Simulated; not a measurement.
**Geometry relaxation, with input and output: C$_{7}$H$_{2}$ (part 1 of 3)**

- system: C$_{7}$H$_{2}$ (slab, 36 atoms in the cell)
- method: DFT LDA, scalar-relativistic, plane waves, PAW, no spin polarisation

The structure derives from an entry of the Crystallography Open Database. The input holds or restrains some coordinates. Forces given for the steps count only the free coordinates.

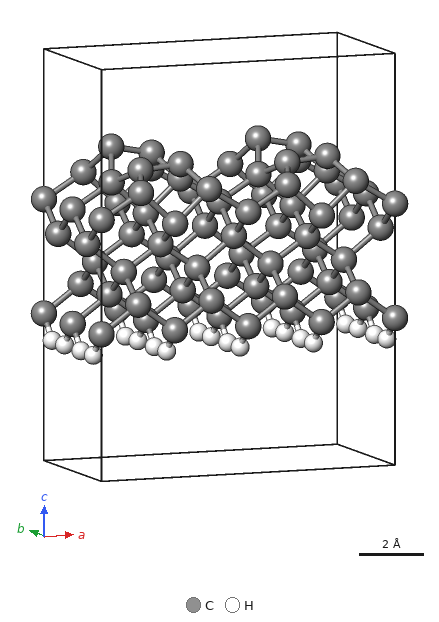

Fig. 1: The input geometry (ball-and-stick view of the 2 × 1 repeat of the cell, with the vacuum cut short, seen slightly off an axis). An atom can appear more than once, as a periodic image.

**Input**
```yaml
crystal:
  lattice:
    - [4.9946309939, 0.0, 0.0]
    - [0.0, 4.9946309939, 0.0]
    - [0.0, 0.0, 18.8000119722]
  atoms:
    - { symbol: C, position: [0.5, 0.5, 0.2474682362] }
    - { symbol: C, position: [0.5, 0.0, 0.2474682362] }
    - { symbol: C, position: [0.0, 0.5, 0.2474682362] }
    - { symbol: C, position: [0.0, 0.0, 0.2474682362] }
    - { symbol: C, position: [0.75, 0.5, 0.2944328] }
    - { symbol: C, position: [0.75, 0.0, 0.2944328] }
    - { symbol: C, position: [0.25, 0.5, 0.2944328] }
    - { symbol: C, position: [0.25, 0.0, 0.2944328] }
    - { symbol: C, position: [0.75, 0.75, 0.3413973638] }
    - { symbol: C, position: [0.75, 0.25, 0.3413973638] }
    - { symbol: C, position: [0.25, 0.75, 0.3413973638] }
    - { symbol: C, position: [0.25, 0.25, 0.3413973638] }
    - { symbol: C, position: [-0.0006695034, 0.75, 0.3919750875] }
    - { symbol: C, position: [0.0003486213, 0.25, 0.3924024788] }
    - { symbol: C, position: [0.4999085729, 0.75, 0.3845321258] }
    - { symbol: C, position: [0.500373813, 0.25, 0.3852524991] }
    - { symbol: C, position: [-0.0002289897, -0.0021608185, 0.4421401345] }
    - { symbol: C, position: [-0.0002289897, 0.5021608185, 0.4421401345] }
    - { symbol: C, position: [0.4999228599, -0.0044001616, 0.428958592] }
    - { symbol: C, position: [0.4999228599, 0.5044001616, 0.428958592] }
    - { symbol: C, position: [0.2671969616, -0.0047042081, 0.4846319698] }
    - { symbol: C, position: [0.2671969616, 0.5047042081, 0.4846319698] }
    - { symbol: C, position: [0.732307954, -0.0014091657, 0.484688835] }
    - { symbol: C, position: [0.732307954, 0.5014091657, 0.484688835] }
    - { symbol: C, position: [0.3643315166, 0.25, 0.5129038757] }
    - { symbol: C, position: [0.360803345, 0.75, 0.5354570528] }
    - { symbol: C, position: [0.6370317094, 0.25, 0.5196206952] }
    - { symbol: C, position: [0.6362488398, 0.75, 0.5211981209] }
    - { symbol: H, position: [0.5, 0.642237145, 0.2068557463] }
    - { symbol: H, position: [0.5, 0.357762855, 0.2068557463] }
    - { symbol: H, position: [0.5, 0.142237145, 0.2068557463] }
    - { symbol: H, position: [0.5, -0.142237145, 0.2068557463] }
    - { symbol: H, position: [0.0, 0.3578221913, 0.2067996] }
    - { symbol: H, position: [0.0, 0.6421778087, 0.2067996] }
    - { symbol: H, position: [0.0, -0.1421778087, 0.2067996] }
    - { symbol: H, position: [0.0, 0.1421778087, 0.2067996] }
basis:
  ecutwfc: 420
kpoints:
  mp_grid: { grid: [5, 5, 1] }
hamiltonian:
  xc: lda
scf:
  occupations: { method: gaussian, width: 0.05 }
output:
  forces: true
  eigenvalues: true
  write_density: true
  write_potential: true
  elf: true
  volumetric_format: npy
relax:
  adjacent_minimum: "off"
  f_tol: 0.03
  max_steps: 30
  constraints:
    - { sites: [0, 1, 2, 3, 4, 5, 6, 7, 8, 9, 10, 11, 28, 29, 30, 31, 32, 33, 34, 35] }
    - { sites: [24, 25], fix: z }
efield:
  axis: 3
  dipole_correction: true
  ramp_width: 0.04
```

Command:
```bash
dft run input.yaml --threads 4 --pin off --max-ram 12288MiB --backend cpu --events-out ev --progress --plain --runs-dir out
```

**Log**
```
Engine: dft, aarch64-unknown-linux-gnu
Pseudopotentials: kind: paw
Pseudopotential: C, paw, valence charge 4, recommended cutoff 420 eV (normal), C.paw
Pseudopotential: H, paw, valence charge 1, recommended cutoff 420 eV (normal), H.paw
Functional definition: SPW92
  exchange = slater_x
  correlation = pw_c
Crystal: 36 atoms, lattice volume = 468.991 Å³
Basis set: ecut = 420 eV, 9235 PW (Γ)
Bands: 96, of which v1, the nominal top of the filled ones, is band 60 counted from 1 (59 counted from 0)
Symmetry: 2 space group operations
Space group: Pm (ITA 6), of the structure as read, at distance tolerance 7.8e-5 Å
k-points: 9 of 25 (time reversal used)
Non-local potential: C, projectors of the file, l = 0: 2, l = 1: 2, l = 2: 1
Non-local potential: H, projectors of the file, l = 0: 2, l = 1: 1
PAW form: soft (Blöchl's): semilocal exchange-correlation on the pseudo side does not see the compensation charge
PAW frozen core: C, regenerated for the run's functional, and the local potential with it (the file was generated under x = pbe(κ = 0.804, μ = 0.2195149727645171), c = pbe(β = 0.06672455060314922))
PAW one-centre angular grid: C, 110 points (default); XC on 64 Gauss nodes
PAW one-centre angular grid: H, 110 points (default); XC on 64 Gauss nodes
Initial density: superposition of atomic densities (neutral atoms: chi_scale 0, normalization atom), corrected by the library's trained network
Initial wavefunctions: pseudopotential atomic-orbital guess
Functional: x = slater, c = lda
SCF iter   1: F=—  HF=-6912.597831 eV  |F-HF|=—  |Δ(HF+E_count)|=         —  Δρ=1.20e-2  dr2=1.39e0  ethr=1.77e-3  p=-0.309 e·Å  D=-1.19e-1 V/Å  ΔV_dip=2.24 eV  dr2_dipole=7.91e-2  V_vac-E_F(+/−)=4.66/2.42 eV  ⟨swp⟩=8.4  Hψ=5136  notcnv=0  defer=183
efield: sawtooth ramp at fractional position 0.8511 (placed from the atoms, in the widest stretch of the axis that holds none; the zero of the levels goes with the place), width 0.0400; the density the first Hamiltonian is built on has a dipole p = -0.309 e·Å; the dipole correction subtracts the counter field D = -1.19e-1 V/Å, which shifts the + side's vacuum level by +2.24 eV against the − side's; the planar-averaged density in the ramp window peaks in size at 1.4e-4 e/Å³
preconditioner: auto → Resta (q_TF=auto, 2.174 Å⁻¹)  ε∞=2.5  [insulator: Δε(μ)=0.594 eV  Ē_g=15.420 eV  σ=0.050 eV  W_gap=1.00  n_scr=84 (ndim 8)  ℏωp=18.8 eV  f_vac=0.543  D(μ)=0.00/eV (n_scr^D=0)  ε∞_Penn≈2.5  vacuum switching on, ρ_ref=1.7e-2 e/Å³]
SCF iter   2: F=—  HF=-6912.347722 eV  |F-HF|=—  |Δ(HF+E_count)|=   2.50e-1  Δρ=7.43e-3  dr2=3.31e-1  ethr=1.16e-3  p=-0.495 e·Å  D=-1.91e-1 V/Å  ΔV_dip=3.59 eV  dr2_dipole=9.28e-3  V_vac-E_F(+/−)=5.47/1.88 eV  ⟨swp⟩=2.1  Hψ=1233  notcnv=0  defer=271
SCF iter   3: F=—  HF=-6912.303313 eV  |F-HF|=—  |Δ(HF+E_count)|=   4.44e-2  Δρ=3.51e-3  dr2=5.15e-2  ethr=2.76e-4  p=-0.476 e·Å  D=-1.83e-1 V/Å  ΔV_dip=3.45 eV  dr2_dipole=4.17e-3  V_vac-E_F(+/−)=5.29/1.84 eV  ⟨swp⟩=2.3  Hψ=1221  notcnv=0  defer=271
SCF iter   4: F=—  HF=-6912.298586 eV  |F-HF|=—  |Δ(HF+E_count)|=   4.73e-3  Δρ=1.74e-3  dr2=1.41e-2  ethr=4.29e-5  p=-0.521 e·Å  D=-2.01e-1 V/Å  ΔV_dip=3.78 eV  dr2_dipole=2.89e-4  V_vac-E_F(+/−)=5.40/1.62 eV  ⟨swp⟩=2.0  Hψ=1093  notcnv=0  defer=272
SCF iter   5: F=—  HF=-6912.298582 eV  |F-HF|=—  |Δ(HF+E_count)|=   3.63e-6  Δρ=5.56e-4  dr2=1.82e-3  ethr=1.17e-5  p=-0.548 e·Å  D=-2.12e-1 V/Å  ΔV_dip=3.98 eV  dr2_dipole=2.62e-6  V_vac-E_F(+/−)=5.46/1.48 eV  ⟨swp⟩=2.1  Hψ=1019  notcnv=0  defer=272
SCF iter   6: F=—  HF=-6912.298588 eV  |F-HF|=—  |Δ(HF+E_count)|=   6.25e-6  Δρ=2.01e-4  dr2=1.86e-4  ethr=1.51e-6  p=-0.555 e·Å  D=-2.14e-1 V/Å  ΔV_dip=4.02 eV  dr2_dipole=5.88e-6  V_vac-E_F(+/−)=5.47/1.45 eV  ⟨swp⟩=2.0  Hψ=1251  notcnv=0  defer=272
SCF iter   7: F=—  HF=-6912.298646 eV  |F-HF|=—  |Δ(HF+E_count)|=   5.81e-5  Δρ=7.77e-5  dr2=2.94e-5  ethr=1.55e-7  p=-0.558 e·Å  D=-2.15e-1 V/Å  ΔV_dip=4.05 eV  dr2_dipole=2.99e-6  V_vac-E_F(+/−)=5.47/1.43 eV  ⟨swp⟩=2.1  Hψ=1102  notcnv=0  defer=272
SCF iter   8: F=-6912.298657 eV  HF=-6912.298657 eV  |F-HF|=1.04e-7  |Δ(HF+E_count)|=   1.08e-5  Δρ=2.07e-5  dr2=2.70e-6  ethr=1.87e-8  p=-0.560 e·Å  D=-2.16e-1 V/Å  ΔV_dip=4.06 eV  dr2_dipole=1.20e-7  V_vac-E_F(+/−)=5.48/1.42 eV  ⟨swp⟩=35.7  Hψ=11927  notcnv=0
SCF 1 converged in 8 iterations: F = -6912.298657 eV  dr2 = 2.70e-6
  greatest PAW one-centre occupation: 0.674 electrons in one spin orbital (limit 2), on the C atom at site 24 (counted from 0), in its partial waves of l = 0
relax step   1: F+E_penalty+E_count = -6912.29865716 eV  Δ(F+E_penalty+E_count) = +0.000e0 eV  max|allowed force component| = 8.091e-1 eV/Å  Δτ_max = 0.0000 Å  (8 SCF iters, dr2 threshold 2.25e-5 eV, accepted)
Initial density: handed on by an earlier stage of this run
Initial wavefunctions: those handed on with the density
iter 1 solved again at ethr=1.29e-5 eV; its pass at ethr=3.10e-3 eV (dr2=1.54e-2 eV) is discarded
SCF iter   1: F=—  HF=-6912.343500 eV  |F-HF|=—  |Δ(HF+E_count)|=         —  Δρ=2.23e-3  dr2=1.53e-2  ethr=1.29e-5  p=-0.560 e·Å  D=-2.16e-1 V/Å  ΔV_dip=4.06 eV  dr2_dipole=2.55e-4  V_vac-E_F(+/−)=5.47/1.41 eV  ⟨swp⟩=2.0  Hψ=2482  notcnv=0  defer=264
efield: sawtooth ramp at fractional position 0.8511 (handed on by an earlier solve), width 0.0400; the density the first Hamiltonian is built on has a dipole p = -0.560 e·Å; the dipole correction subtracts the counter field D = -2.16e-1 V/Å, which shifts the + side's vacuum level by +4.06 eV against the − side's; the planar-averaged density in the ramp window peaks in size at 7.5e-6 e/Å³
preconditioner: auto → Resta (q_TF=auto, 2.174 Å⁻¹)  ε∞=2.5  [insulator: Δε(μ)=0.914 eV  Ē_g=15.500 eV  σ=0.050 eV  W_gap=1.00  n_scr=84 (ndim 8)  ℏωp=18.8 eV  f_vac=0.548  D(μ)=0.00/eV (n_scr^D=0)  ε∞_Penn≈2.5  vacuum switching on, ρ_ref=1.7e-2 e/Å³]
SCF iter   2: F=—  HF=-6912.340089 eV  |F-HF|=—  |Δ(HF+E_count)|=   3.41e-3  Δρ=9.36e-4  dr2=2.68e-3  ethr=1.27e-5  p=-0.567 e·Å  D=-2.19e-1 V/Å  ΔV_dip=4.11 eV  dr2_dipole=2.57e-4  V_vac-E_F(+/−)=5.49/1.38 eV  ⟨swp⟩=2.1  Hψ=915  notcnv=0  defer=264
SCF iter   3: F=—  HF=-6912.339564 eV  |F-HF|=—  |Δ(HF+E_count)|=   5.25e-4  Δρ=5.07e-4  dr2=6.98e-4  ethr=2.23e-6  p=-0.559 e·Å  D=-2.16e-1 V/Å  ΔV_dip=4.05 eV  dr2_dipole=1.40e-5  V_vac-E_F(+/−)=5.45/1.40 eV  ⟨swp⟩=2.1  Hψ=1100  notcnv=0  defer=264
SCF iter   4: F=—  HF=-6912.339454 eV  |F-HF|=—  |Δ(HF+E_count)|=   1.11e-4  Δρ=1.84e-4  dr2=1.88e-4  ethr=5.81e-7  p=-0.559 e·Å  D=-2.16e-1 V/Å  ΔV_dip=4.05 eV  dr2_dipole=2.36e-6  V_vac-E_F(+/−)=5.45/1.39 eV  ⟨swp⟩=2.0  Hψ=1099  notcnv=0  defer=264
SCF iter   5: F=-6912.339418 eV  HF=-6912.339422 eV  |F-HF|=4.15e-6  |Δ(HF+E_count)|=   3.16e-5  Δρ=4.28e-5  dr2=7.31e-6  ethr=3.41e-8  p=-0.559 e·Å  D=-2.15e-1 V/Å  ΔV_dip=4.05 eV  dr2_dipole=2.25e-7  V_vac-E_F(+/−)=5.45/1.40 eV  ⟨swp⟩=24.3  Hψ=10635  notcnv=0
SCF 2 converged in 5 iterations: F = -6912.339418 eV  dr2 = 7.31e-6
  greatest PAW one-centre occupation: 0.675 electrons in one spin orbital (limit 2), on the C atom at site 24 (counted from 0), in its partial waves of l = 0
relax step   2: F+E_penalty+E_count = -6912.33941808 eV  Δ(F+E_penalty+E_count) = -4.076e-2 eV  max|allowed force component| = 3.603e-1 eV/Å  Δτ_max = 0.0215 Å  (5 SCF iters, dr2 threshold 4.09e-5 eV, accepted)
SCF iter   1: F=—  HF=-6912.350551 eV  |F-HF|=—  |Δ(HF+E_count)|=         —  Δρ=1.59e-3  dr2=8.74e-3  ethr=5.06e-5  p=-0.559 e·Å  D=-2.15e-1 V/Å  ΔV_dip=4.05 eV  dr2_dipole=7.72e-5  V_vac-E_F(+/−)=5.44/1.39 eV  ⟨swp⟩=2.0  Hψ=1646  notcnv=0  defer=257
efield: sawtooth ramp at fractional position 0.8511 (handed on by an earlier solve), width 0.0400; the density the first Hamiltonian is built on has a dipole p = -0.559 e·Å; the dipole correction subtracts the counter field D = -2.15e-1 V/Å, which shifts the + side's vacuum level by +4.05 eV against the − side's; the planar-averaged density in the ramp window peaks in size at 7.6e-6 e/Å³
preconditioner: auto → Resta (q_TF=auto, 2.174 Å⁻¹)  ε∞=2.5  [insulator: Δε(μ)=0.940 eV  Ē_g=15.489 eV  σ=0.050 eV  W_gap=1.00  n_scr=84 (ndim 8)  ℏωp=18.8 eV  f_vac=0.548  D(μ)=0.00/eV (n_scr^D=0)  ε∞_Penn≈2.5  vacuum switching on, ρ_ref=1.7e-2 e/Å³]
SCF iter   2: F=—  HF=-6912.348627 eV  |F-HF|=—  |Δ(HF+E_count)|=   1.92e-3  Δρ=7.24e-4  dr2=2.16e-3  ethr=7.28e-6  p=-0.562 e·Å  D=-2.17e-1 V/Å  ΔV_dip=4.08 eV  dr2_dipole=1.20e-4  V_vac-E_F(+/−)=5.45/1.37 eV  ⟨swp⟩=2.0  Hψ=1335  notcnv=0  defer=257
SCF iter   3: F=—  HF=-6912.348182 eV  |F-HF|=—  |Δ(HF+E_count)|=   4.44e-4  Δρ=4.22e-4  dr2=6.55e-4  ethr=1.80e-6  p=-0.557 e·Å  D=-2.15e-1 V/Å  ΔV_dip=4.04 eV  dr2_dipole=1.35e-9  V_vac-E_F(+/−)=5.43/1.39 eV  ⟨swp⟩=2.0  Hψ=1038  notcnv=0  defer=257
SCF iter   4: F=—  HF=-6912.348071 eV  |F-HF|=—  |Δ(HF+E_count)|=   1.11e-4  Δρ=1.52e-4  dr2=9.79e-5  ethr=5.46e-7  p=-0.556 e·Å  D=-2.15e-1 V/Å  ΔV_dip=4.03 eV  dr2_dipole=2.69e-6  V_vac-E_F(+/−)=5.42/1.39 eV  ⟨swp⟩=2.1  Hψ=1032  notcnv=0  defer=257
SCF iter   5: F=-6912.348053 eV  HF=-6912.348057 eV  |F-HF|=4.04e-6  |Δ(HF+E_count)|=   1.37e-5  Δρ=4.33e-5  dr2=7.00e-6  ethr=6.76e-9  p=-0.556 e·Å  D=-2.15e-1 V/Å  ΔV_dip=4.04 eV  dr2_dipole=3.74e-7  V_vac-E_F(+/−)=5.42/1.39 eV  ⟨swp⟩=22.8  Hψ=10050  notcnv=0
SCF 3 converged in 5 iterations: F = -6912.348053 eV  dr2 = 7.00e-6
  greatest PAW one-centre occupation: 0.676 electrons in one spin orbital (limit 2), on the C atom at site 24 (counted from 0), in its partial waves of l = 0
relax step   3: F+E_penalty+E_count = -6912.34805327 eV  Δ(F+E_penalty+E_count) = -8.635e-3 eV  max|allowed force component| = 4.349e-2 eV/Å  Δτ_max = 0.0155 Å  (5 SCF iters, dr2 threshold 8.11e-6 eV, accepted)
SCF iter   1: F=—  HF=-6912.348342 eV  |F-HF|=—  |Δ(HF+E_count)|=         —  Δρ=1.82e-4  dr2=1.29e-4  ethr=7.60e-7  p=-0.556 e·Å  D=-2.15e-1 V/Å  ΔV_dip=4.04 eV  dr2_dipole=1.29e-6  V_vac-E_F(+/−)=5.42/1.39 eV  ⟨swp⟩=2.0  Hψ=1566  notcnv=0
efield: sawtooth ramp at fractional position 0.8511 (handed on by an earlier solve), width 0.0400; the density the first Hamiltonian is built on has a dipole p = -0.556 e·Å; the dipole correction subtracts the counter field D = -2.15e-1 V/Å, which shifts the + side's vacuum level by +4.04 eV against the − side's; the planar-averaged density in the ramp window peaks in size at 7.6e-6 e/Å³
preconditioner: auto → Resta (q_TF=auto, 2.174 Å⁻¹)  ε∞=2.5  [insulator: Δε(μ)=0.951 eV  Ē_g=15.487 eV  σ=0.050 eV  W_gap=1.00  n_scr=84 (ndim 8)  ℏωp=18.8 eV  f_vac=0.548  D(μ)=0.00/eV (n_scr^D=0)  ε∞_Penn≈2.5  vacuum switching on, ρ_ref=1.7e-2 e/Å³]
SCF iter   2: F=—  HF=-6912.348315 eV  |F-HF|=—  |Δ(HF+E_count)|=   2.74e-5  Δρ=9.97e-5  dr2=4.59e-5  ethr=1.07e-7  p=-0.556 e·Å  D=-2.14e-1 V/Å  ΔV_dip=4.03 eV  dr2_dipole=9.34e-7  V_vac-E_F(+/−)=5.42/1.39 eV  ⟨swp⟩=2.0  Hψ=1406  notcnv=0
SCF iter   3: F=—  HF=-6912.348211 eV  |F-HF|=—  |Δ(HF+E_count)|=   1.04e-4  Δρ=5.31e-5  dr2=9.50e-6  ethr=3.83e-8  p=-0.556 e·Å  D=-2.15e-1 V/Å  ΔV_dip=4.03 eV  dr2_dipole=1.87e-7  V_vac-E_F(+/−)=5.42/1.39 eV  ⟨swp⟩=2.0  Hψ=990  notcnv=0
SCF iter   4: F=—  HF=-6912.348210 eV  |F-HF|=—  |Δ(HF+E_count)|=   1.38e-6  Δρ=2.37e-5  dr2=1.71e-6  ethr=7.91e-9  p=-0.556 e·Å  D=-2.15e-1 V/Å  ΔV_dip=4.03 eV  dr2_dipole=1.84e-8  V_vac-E_F(+/−)=5.42/1.39 eV  ⟨swp⟩=2.0  Hψ=978  notcnv=0
SCF iter   5: F=—  HF=-6912.348210 eV  |F-HF|=—  |Δ(HF+E_count)|=   3.08e-7  Δρ=7.05e-6  dr2=1.54e-7  ethr=1.42e-9  p=-0.556 e·Å  D=-2.15e-1 V/Å  ΔV_dip=4.03 eV  dr2_dipole=7.02e-11  V_vac-E_F(+/−)=5.42/1.39 eV  ⟨swp⟩=2.0  Hψ=1064  notcnv=0
SCF iter   6: F=-6912.348210 eV  HF=-6912.348210 eV  |F-HF|=1.03e-9  |Δ(HF+E_count)|=   1.37e-8  Δρ=1.97e-6  dr2=1.19e-8  ethr=8.33e-11  p=-0.556 e·Å  D=-2.15e-1 V/Å  ΔV_dip=4.03 eV  dr2_dipole=1.81e-10  V_vac-E_F(+/−)=5.42/1.39 eV  ⟨swp⟩=16.8  Hψ=7448  notcnv=0
SCF 4 converged in 6 iterations: F = -6912.348210 eV  dr2 = 1.19e-8
relax step   4: F+E_penalty+E_count = -6912.34820954 eV  Δ(F+E_penalty+E_count) = -1.563e-4 eV  max|allowed force component| = 9.442e-3 eV/Å  Δτ_max = 0.0016 Å  (6 SCF iters, accepted)
```

Time and hardware: the LDA relaxation behind this (36 atoms in its input) needed 53 s on 4 threads of Arm Neoverse V2, with a peak memory of 1.2 GiB. The host was shared, and the program was a development build.
